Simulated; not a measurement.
# Structure of CaCo₂As₂

CaCo₂As₂ (space group I4/mmm, No. 139); a = 3.897 Å and c = 10.002 Å. This is the relaxed structure, by LDA.

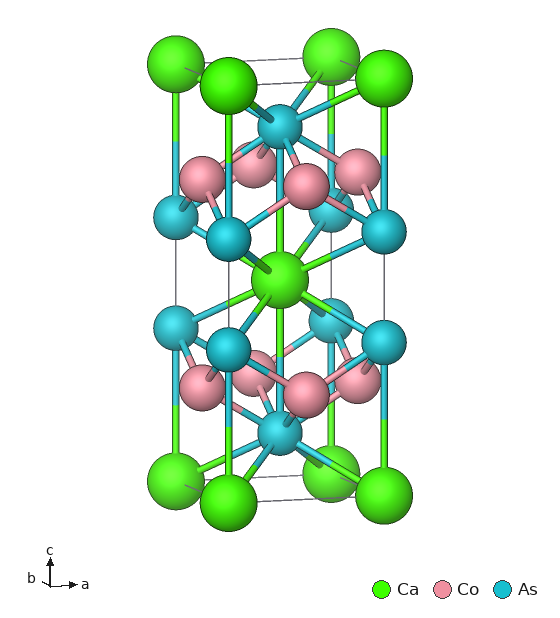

An atom on a face belongs half to this cell, one on an edge a quarter and one at a corner an eighth, since the neighbouring cells share it. That gives:

| element | place | drawn | share of each | atoms |
| --- | --- | --- | --- | --- |
| Ca | at a corner | 8 | 1/8 | 1 |
| Ca | inside | 1 | 1 | 1 |
| Co | on a face | 8 | 1/2 | 4 |
| As | on an edge | 8 | 1/4 | 2 |
| As | inside | 2 | 1 | 2 |

So the cell holds 2 Ca, 4 Co and 4 As, which is two formula units of CaCo₂As₂.

Its volume is 151.90 Å³ and the atoms in it weigh 615.58 u, so the density is 615.58 × 1.6605 / 151.90 = 6.73 g/cm³.

The run (cell relaxation, LDA, spin-polarised, CaCo2As2, 5 atoms, k-mesh 10×10×10, cutoff 420 eV) took 78 s on 8 threads of Arm Neoverse V1, shared host.
